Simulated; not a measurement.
## Geometry relaxation, with input and output: W2Si4F (part 1 of 2)

- system: W2Si4F (slab, 7 atoms in the cell)
- method: DFT PBE, scalar-relativistic, plane waves, PAW, PAW set soft_1, no spin polarisation

The structure derives from an entry of the Crystallography Open Database. The input holds or restrains some coordinates. Forces given for the steps count only the free coordinates. Figures and captions count atoms from 1; the log counts them from 0 in places.

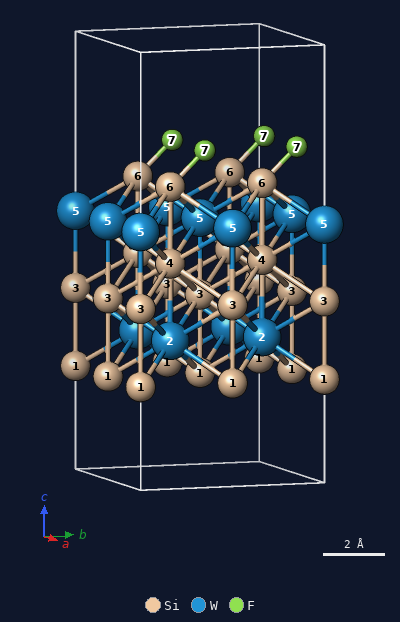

The input geometry (ball-and-stick view of the 2 × 2 repeat of the cell, with the vacuum cut short, seen slightly off an axis; atoms are numbered from 1 in the order of the input). An atom can appear more than once, as a periodic image.

**The input**
```yaml
crystal:
  lattice:
    - [3.2292919635, 0.0, 0.0]
    - [0.0, 3.2292919635, 0.0]
    - [0.0, 0.0, 21.9372962601]
  atoms:
    - { symbol: Si, position: [0.0, 0.0, 0.1823378758] }
    - { symbol: W, position: [0.5, 0.5, 0.2416639886] }
    - { symbol: Si, position: [0.0, 0.0, 0.3009901014] }
    - { symbol: Si, position: [0.5, 0.5, 0.3590107496] }
    - { symbol: W, position: [0.0, 0.0, 0.4178382285] }
    - { symbol: Si, position: [0.5, 0.5, 0.4757786072] }
    - { symbol: F, position: [0.5, 0.875, 0.5286153609] }
basis:
  ecutwfc: 420
kpoints:
  mp_grid: { grid: [8, 8, 1] }
hamiltonian:
  xc: pbe
  pseudopotentials: { kind: paw, paw: { folder: soft_1 } }
scf:
  occupations: { method: gaussian, width: 0.1 }
output:
  forces: true
  eigenvalues: true
relax:
  adjacent_minimum: "off"
  f_tol: 0.025
  max_steps: 16
  constraints: [{ sites: [0, 1, 2, 3, 4, 5] }, { sites: [6], fix: xy }]
efield:
  axis: 3
  dipole_correction: true
  ramp_width: 0.04
```

Run on 1 thread of Arm Neoverse V2, 24 GiB of memory available, shared host.

Run as:
```bash
dft run input.yaml --threads 1 --pin off --max-ram 3072MiB --backend cpu --events-out ev --progress --plain --runs-dir out
```

**Output**
```
Engine: dft, aarch64-unknown-linux-gnu
Pseudopotentials: kind: paw
Pseudopotential: Si, paw, valence charge 4, recommended cutoff 420 eV (normal), [file]
Pseudopotential: W, paw, valence charge 14, recommended cutoff 420 eV (normal), [file]
Pseudopotential: F, paw, valence charge 7, recommended cutoff 420 eV (normal), [file]
Functional definition: PBE
  parameter kappa = 0.804
  parameter beta = 0.06672455060314922
  exchange = pbe_x(kappa = kappa, mu = beta*pi^2/3)
  correlation = pbe_c(beta = beta)
Crystal: 7 atoms, lattice volume = 228.769 Å³
Basis set: ecut = 420 eV, 4497 PW (Γ), exchange–correlation on 48×48×300 points (8 copies of the dense FFT grid, shifted against one another)
Bands: 33, of which v1, the nominal top of the filled ones, is band 26 counted from 1 (25 counted from 0)
Symmetry: 2 space group operations
Space group: Pm (ITA 6), of the structure as read, at distance tolerance 6.1e-5 Å
k-points: 25 of 64 (time reversal used)
Non-local potential: Si, projectors of the file, l = 0: 2, l = 1: 2, l = 2: 1
Non-local potential: W, projectors of the file, l = 0: 3, l = 1: 2, l = 2: 2, l = 3: 1
Non-local potential: F, projectors of the file, l = 0: 2, l = 1: 2, l = 2: 1
PAW form: soft (Blöchl's): semilocal exchange-correlation on the pseudo side does not see the compensation charge
PAW one-centre angular grid: Si, 110 points (default); XC on 64 Gauss nodes
PAW one-centre angular grid: W, 590 points (default); XC on 64 Gauss nodes
PAW one-centre angular grid: F, 110 points (default); XC on 64 Gauss nodes
Initial density: superposition of atomic densities (neutral atoms: chi_scale 0, normalization atom)
Initial wavefunctions: pseudopotential atomic-orbital guess
Functional: x = pbe(κ = 0.804, μ = 0.2195149727645171), c = pbe(β = 0.06672455060314922)
SCF iter   1: F=—  HF=-24124.508745 eV  |F-HF|=—  |Δ(HF+E_count)|=         —  Δρ=3.97e-2  dr2=1.11e1  ethr=3.10e-3  p=0.000 e·Å  D=2.13e-8 V/Å  ΔV_dip=-0.00 eV  dr2_dipole=1.98e-1  V_vac-E_F(+/−)=6.95/6.95 eV  ⟨swp⟩=12.0  Hψ=5573  notcnv=0
efield: sawtooth ramp at fractional position 0.8355 (placed from the atoms, in the widest stretch of the axis that holds none; the zero of the levels goes with the place), width 0.0400; the density the first Hamiltonian is built on has a dipole p = 0.000 e·Å; the dipole correction subtracts the counter field D = 2.13e-8 V/Å, which shifts the + side's vacuum level by -0.00 eV against the − side's; the planar-averaged density in the ramp window peaks in size at 1.8e-7 e/Å³
preconditioner: auto → LDOS  [metal: Δε(μ)=0.076 eV  Ē_g=7.751 eV  σ=0.100 eV  W_gap=0.41  n_scr=34 (ndim 8)  ℏωp=14.1 eV  f_vac=0.515  D(μ)=2.54/eV (n_scr^D=8)  β→1.0]
SCF iter   2: F=—  HF=-24123.581465 eV  |F-HF|=—  |Δ(HF+E_count)|=   9.27e-1  Δρ=3.30e-2  dr2=8.30e0  ethr=3.10e-3  p=-0.015 e·Å  D=-1.21e-2 V/Å  ΔV_dip=0.27 eV  dr2_dipole=8.12e-1  V_vac-E_F(+/−)=3.08/2.82 eV  ⟨swp⟩=4.6  Hψ=2442  notcnv=0  defer=43
SCF iter   3: F=—  HF=-24122.561307 eV  |F-HF|=—  |Δ(HF+E_count)|=    1.02e0  Δρ=4.61e-3  dr2=2.31e-1  ethr=3.10e-3  p=-0.012 e·Å  D=-9.51e-3 V/Å  ΔV_dip=0.21 eV  dr2_dipole=5.05e-2  V_vac-E_F(+/−)=4.94/4.73 eV  ⟨swp⟩=3.9  Hψ=1908  notcnv=0  defer=39
SCF iter   4: F=—  HF=-24122.539170 eV  |F-HF|=—  |Δ(HF+E_count)|=   2.21e-2  Δρ=1.71e-3  dr2=2.12e-2  ethr=4.53e-4  p=-0.014 e·Å  D=-1.08e-2 V/Å  ΔV_dip=0.24 eV  dr2_dipole=6.30e-3  V_vac-E_F(+/−)=4.65/4.41 eV  ⟨swp⟩=2.1  Hψ=1349  notcnv=0  defer=37
SCF iter   5: F=—  HF=-24122.538855 eV  |F-HF|=—  |Δ(HF+E_count)|=   3.15e-4  Δρ=7.98e-4  dr2=2.09e-3  ethr=4.16e-5  p=-0.009 e·Å  D=-7.01e-3 V/Å  ΔV_dip=0.15 eV  dr2_dipole=2.72e-4  V_vac-E_F(+/−)=4.54/4.39 eV  ⟨swp⟩=2.2  Hψ=1281  notcnv=0  defer=37
SCF iter   6: F=—  HF=-24122.538925 eV  |F-HF|=—  |Δ(HF+E_count)|=   7.02e-5  Δρ=2.16e-4  dr2=2.40e-4  ethr=4.10e-6  p=-0.008 e·Å  D=-6.61e-3 V/Å  ΔV_dip=0.14 eV  dr2_dipole=2.83e-5  V_vac-E_F(+/−)=4.55/4.40 eV  ⟨swp⟩=2.5  Hψ=1471  notcnv=0  defer=37
SCF iter   7: F=—  HF=-24122.538962 eV  |F-HF|=—  |Δ(HF+E_count)|=   3.74e-5  Δρ=6.86e-5  dr2=4.51e-5  ethr=4.70e-7  p=-0.008 e·Å  D=-6.15e-3 V/Å  ΔV_dip=0.13 eV  dr2_dipole=4.33e-6  V_vac-E_F(+/−)=4.54/4.40 eV  ⟨swp⟩=2.3  Hψ=1252  notcnv=0  defer=37
SCF iter   8: F=-24122.538958 eV  HF=-24122.538967 eV  |F-HF|=8.67e-6  |Δ(HF+E_count)|=   4.17e-6  Δρ=2.38e-5  dr2=8.43e-6  ethr=3.06e-8  p=-0.008 e·Å  D=-6.01e-3 V/Å  ΔV_dip=0.13 eV  dr2_dipole=2.21e-6  V_vac-E_F(+/−)=4.54/4.40 eV  ⟨swp⟩=17.4  Hψ=4975  notcnv=0
SCF 1 converged in 8 iterations: F = -24122.538958 eV  dr2 = 8.43e-6
  greatest PAW one-centre occupation: 0.999 electrons in one spin orbital (limit 2), on the W atom at site 4 (counted from 0), in its partial waves of l = 0
relax step   1: F+E_penalty+E_count = -24122.53895787 eV  Δ(F+E_penalty+E_count) = +0.000e0 eV  max|allowed force component| = 2.603e0 eV/Å  Δτ_max = 0.0000 Å  (8 SCF iters, dr2 threshold 1.56e-5 eV, accepted)
Initial density: handed on by an earlier stage of this run
Initial wavefunctions: those handed on with the density
iter 1 solved again at ethr=1.81e-4 eV; its pass at ethr=3.10e-3 eV (dr2=9.21e-2 eV) is discarded
SCF iter   1: F=—  HF=-24122.703459 eV  |F-HF|=—  |Δ(HF+E_count)|=         —  Δρ=4.09e-3  dr2=9.48e-2  ethr=1.81e-4  p=-0.008 e·Å  D=-6.01e-3 V/Å  ΔV_dip=0.13 eV  dr2_dipole=4.24e-2  V_vac-E_F(+/−)=4.56/4.43 eV  ⟨swp⟩=1.9  Hψ=3020  notcnv=0  defer=35
efield: sawtooth ramp at fractional position 0.8355 (handed on by an earlier solve), width 0.0400; the density the first Hamiltonian is built on has a dipole p = -0.008 e·Å; the dipole correction subtracts the counter field D = -6.01e-3 V/Å, which shifts the + side's vacuum level by +0.13 eV against the − side's; the planar-averaged density in the ramp window peaks in size at 1.1e-6 e/Å³
preconditioner: auto → LDOS  [metal: Δε(μ)=0.005 eV  Ē_g=7.454 eV  σ=0.100 eV  W_gap=0.03  n_scr=34 (ndim 8)  ℏωp=14.1 eV  f_vac=0.524  D(μ)=4.67/eV (n_scr^D=12)  β→1.0]
SCF iter   2: F=—  HF=-24122.692006 eV  |F-HF|=—  |Δ(HF+E_count)|=   1.15e-2  Δρ=1.63e-3  dr2=1.23e-2  ethr=1.81e-4  p=-0.038 e·Å  D=-3.00e-2 V/Å  ΔV_dip=0.66 eV  dr2_dipole=3.18e-3  V_vac-E_F(+/−)=5.07/4.42 eV  ⟨swp⟩=2.2  Hψ=1276  notcnv=0  defer=35
SCF iter   3: F=—  HF=-24122.690741 eV  |F-HF|=—  |Δ(HF+E_count)|=   1.27e-3  Δρ=5.10e-4  dr2=1.45e-3  ethr=2.42e-5  p=-0.033 e·Å  D=-2.59e-2 V/Å  ΔV_dip=0.57 eV  dr2_dipole=6.19e-4  V_vac-E_F(+/−)=4.98/4.41 eV  ⟨swp⟩=2.0  Hψ=1368  notcnv=0  defer=35
SCF iter   4: F=—  HF=-24122.690463 eV  |F-HF|=—  |Δ(HF+E_count)|=   2.78e-4  Δρ=1.16e-4  dr2=3.16e-5  ethr=2.83e-6  p=-0.037 e·Å  D=-2.95e-2 V/Å  ΔV_dip=0.65 eV  dr2_dipole=5.51e-6  V_vac-E_F(+/−)=5.05/4.40 eV  ⟨swp⟩=2.4  Hψ=1202  notcnv=0  defer=35
SCF iter   5: F=-24122.690470 eV  HF=-24122.690473 eV  |F-HF|=3.23e-6  |Δ(HF+E_count)|=   9.78e-6  Δρ=3.70e-5  dr2=5.43e-6  ethr=6.19e-8  p=-0.037 e·Å  D=-2.95e-2 V/Å  ΔV_dip=0.65 eV  dr2_dipole=3.41e-8  V_vac-E_F(+/−)=5.05/4.40 eV  ⟨swp⟩=14.2  Hψ=4567  notcnv=0
SCF 2 converged in 5 iterations: F = -24122.690470 eV  dr2 = 5.43e-6
relax step   2: F+E_penalty+E_count = -24122.69046962 eV  Δ(F+E_penalty+E_count) = -1.515e-1 eV  max|allowed force component| = 1.488e0 eV/Å  Δτ_max = 0.0745 Å  (5 SCF iters, dr2 threshold 1.00e-4 eV, accepted)
iter 1 solved again at ethr=3.45e-4 eV; its pass at ethr=3.10e-3 eV (dr2=1.76e-1 eV) is discarded
SCF iter   1: F=—  HF=-24122.799815 eV  |F-HF|=—  |Δ(HF+E_count)|=         —  Δρ=5.83e-3  dr2=1.83e-1  ethr=3.45e-4  p=-0.037 e·Å  D=-2.95e-2 V/Å  ΔV_dip=0.65 eV  dr2_dipole=8.26e-2  V_vac-E_F(+/−)=5.08/4.43 eV  ⟨swp⟩=1.9  Hψ=3276  notcnv=0  defer=36
efield: sawtooth ramp at fractional position 0.8355 (handed on by an earlier solve), width 0.0400; the density the first Hamiltonian is built on has a dipole p = -0.037 e·Å; the dipole correction subtracts the counter field D = -2.95e-2 V/Å, which shifts the + side's vacuum level by +0.65 eV against the − side's; the planar-averaged density in the ramp window peaks in size at 9.8e-7 e/Å³
preconditioner: auto → LDOS  [metal: Δε(μ)=0.014 eV  Ē_g=7.330 eV  σ=0.100 eV  W_gap=0.08  n_scr=34 (ndim 8)  ℏωp=14.1 eV  f_vac=0.521  D(μ)=4.88/eV (n_scr^D=16)  β→1.0]
SCF iter   2: F=—  HF=-24122.776806 eV  |F-HF|=—  |Δ(HF+E_count)|=   2.30e-2  Δρ=2.37e-3  dr2=2.59e-2  ethr=3.45e-4  p=-0.083 e·Å  D=-6.56e-2 V/Å  ΔV_dip=1.44 eV  dr2_dipole=6.63e-3  V_vac-E_F(+/−)=5.86/4.42 eV  ⟨swp⟩=2.1  Hψ=1269  notcnv=0  defer=36
SCF iter   3: F=—  HF=-24122.774288 eV  |F-HF|=—  |Δ(HF+E_count)|=   2.52e-3  Δρ=7.80e-4  dr2=2.68e-3  ethr=5.09e-5  p=-0.075 e·Å  D=-5.90e-2 V/Å  ΔV_dip=1.29 eV  dr2_dipole=1.03e-3  V_vac-E_F(+/−)=5.70/4.41 eV  ⟨swp⟩=2.0  Hψ=1383  notcnv=0  defer=37
SCF iter   4: F=—  HF=-24122.773656 eV  |F-HF|=—  |Δ(HF+E_count)|=   6.32e-4  Δρ=1.78e-4  dr2=7.04e-5  ethr=5.25e-6  p=-0.082 e·Å  D=-6.46e-2 V/Å  ΔV_dip=1.42 eV  dr2_dipole=1.27e-5  V_vac-E_F(+/−)=5.82/4.40 eV  ⟨swp⟩=2.5  Hψ=1243  notcnv=0  defer=37
SCF iter   5: F=-24122.773674 eV  HF=-24122.773679 eV  |F-HF|=5.03e-6  |Δ(HF+E_count)|=   2.27e-5  Δρ=5.68e-5  dr2=9.83e-6  ethr=1.38e-7  p=-0.081 e·Å  D=-6.44e-2 V/Å  ΔV_dip=1.41 eV  dr2_dipole=2.03e-8  V_vac-E_F(+/−)=5.82/4.40 eV  ⟨swp⟩=15.1  Hψ=4655  notcnv=0
SCF 3 converged in 5 iterations: F = -24122.773674 eV  dr2 = 9.83e-6
relax step   3: F+E_penalty+E_count = -24122.77367396 eV  Δ(F+E_penalty+E_count) = -8.320e-2 eV  max|allowed force component| = 1.126e-1 eV/Å  Δτ_max = 0.1070 Å  (5 SCF iters, dr2 threshold 1.00e-4 eV, accepted)
SCF iter   1: F=—  HF=-24122.774413 eV  |F-HF|=—  |Δ(HF+E_count)|=         —  Δρ=5.23e-4  dr2=1.29e-3  ethr=3.03e-5  p=-0.081 e·Å  D=-6.44e-2 V/Å  ΔV_dip=1.41 eV  dr2_dipole=6.08e-4  V_vac-E_F(+/−)=5.82/4.41 eV  ⟨swp⟩=2.0  Hψ=1643  notcnv=0  defer=1
efield: sawtooth ramp at fractional position 0.8355 (handed on by an earlier solve), width 0.0400; the density the first Hamiltonian is built on has a dipole p = -0.081 e·Å; the dipole correction subtracts the counter field D = -6.44e-2 V/Å, which shifts the + side's vacuum level by +1.41 eV against the − side's; the planar-averaged density in the ramp window peaks in size at 8.7e-7 e/Å³
preconditioner: auto → LDOS  [metal: Δε(μ)=0.016 eV  Ē_g=7.259 eV  σ=0.100 eV  W_gap=0.09  n_scr=34 (ndim 8)  ℏωp=14.1 eV  f_vac=0.520  D(μ)=4.55/eV (n_scr^D=12)  β→1.0]
SCF iter   2: F=—  HF=-24122.774214 eV  |F-HF|=—  |Δ(HF+E_count)|=   1.99e-4  Δρ=2.35e-4  dr2=2.20e-4  ethr=2.52e-6  p=-0.086 e·Å  D=-6.79e-2 V/Å  ΔV_dip=1.49 eV  dr2_dipole=5.17e-5  V_vac-E_F(+/−)=5.89/4.41 eV  ⟨swp⟩=2.1  Hψ=1386  notcnv=0  defer=1
SCF iter   3: F=—  HF=-24122.774227 eV  |F-HF|=—  |Δ(HF+E_count)|=   1.24e-5  Δρ=7.27e-5  dr2=2.34e-5  ethr=4.31e-7  p=-0.085 e·Å  D=-6.72e-2 V/Å  ΔV_dip=1.47 eV  dr2_dipole=7.83e-6  V_vac-E_F(+/−)=5.88/4.40 eV  ⟨swp⟩=2.2  Hψ=1222  notcnv=0  defer=1
SCF iter   4: F=—  HF=-24122.774225 eV  |F-HF|=—  |Δ(HF+E_count)|=   1.40e-6  Δρ=2.13e-5  dr2=1.19e-6  ethr=4.58e-8  p=-0.086 e·Å  D=-6.77e-2 V/Å  ΔV_dip=1.49 eV  dr2_dipole=2.34e-7  V_vac-E_F(+/−)=5.89/4.40 eV  ⟨swp⟩=2.2  Hψ=1237  notcnv=0  defer=1
SCF iter   5: F=-24122.774226 eV  HF=-24122.774226 eV  |F-HF|=8.78e-8  |Δ(HF+E_count)|=   5.41e-7  Δρ=5.82e-6  dr2=7.96e-8  ethr=1.55e-9  p=-0.086 e·Å  D=-6.77e-2 V/Å  ΔV_dip=1.49 eV  dr2_dipole=4.00e-10  V_vac-E_F(+/−)=5.89/4.40 eV  ⟨swp⟩=12.6  Hψ=4339  notcnv=0
SCF 4 converged in 5 iterations: F = -24122.774226 eV  dr2 = 7.96e-8
relax step   4: F+E_penalty+E_count = -24122.77422593 eV  Δ(F+E_penalty+E_count) = -5.520e-4 eV  max|allowed force component| = 6.432e-4 eV/Å  Δτ_max = 0.0098 Å  (5 SCF iters, dr2 threshold 7.93e-7 eV, accepted)
iter 1 solved again at ethr=1.49e-10 eV; its pass at ethr=3.10e-3 eV (dr2=7.61e-8 eV) is discarded
SCF iter   1: F=—  HF=-24122.774227 eV  |F-HF|=—  |Δ(HF+E_count)|=         —  Δρ=5.76e-6  dr2=7.73e-8  ethr=1.49e-10  p=-0.086 e·Å  D=-6.77e-2 V/Å  ΔV_dip=1.49 eV  dr2_dipole=7.85e-10  V_vac-E_F(+/−)=5.89/4.40 eV  ⟨swp⟩=1.8  Hψ=2300  notcnv=0
efield: sawtooth ramp at fractional position 0.8355 (handed on by an earlier solve), width 0.0400; the density the first Hamiltonian is built on has a dipole p = -0.086 e·Å; the dipole correction subtracts the counter field D = -6.77e-2 V/Å, which shifts the + side's vacuum level by +1.49 eV against the − side's; the planar-averaged density in the ramp window peaks in size at 7.7e-7 e/Å³
preconditioner: auto → LDOS  [metal: Δε(μ)=0.019 eV  Ē_g=7.254 eV  σ=0.100 eV  W_gap=0.11  n_scr=34 (ndim 8)  ℏωp=14.1 eV  f_vac=0.520  D(μ)=4.53/eV (n_scr^D=12)  β→1.0]
SCF iter   2: F=-24122.774226 eV  HF=-24122.774226 eV  |F-HF|=1.26e-8  |Δ(HF+E_count)|=   1.38e-6  Δρ=2.50e-6  dr2=2.70e-8  ethr=1.49e-10  p=-0.086 e·Å  D=-6.77e-2 V/Å  ΔV_dip=1.49 eV  dr2_dipole=1.26e-9  V_vac-E_F(+/−)=5.89/4.40 eV  ⟨swp⟩=7.5  Hψ=3922  notcnv=0
SCF 5 converged in 2 iterations: F = -24122.774226 eV  dr2 = 2.70e-8
relax step   5: F+E_penalty+E_count = -24122.77422596 eV  Δ(F+E_penalty+E_count) = -3.605e-8 eV  max|allowed force component| = 6.636e-4 eV/Å  Δτ_max = 0.0000 Å  (2 SCF iters, accepted)
```

The PBE relaxation behind this (7 atoms in its input) took 64 s of wall time on one thread of Arm Neoverse V2. The machine was shared with other jobs. The program was a development build.
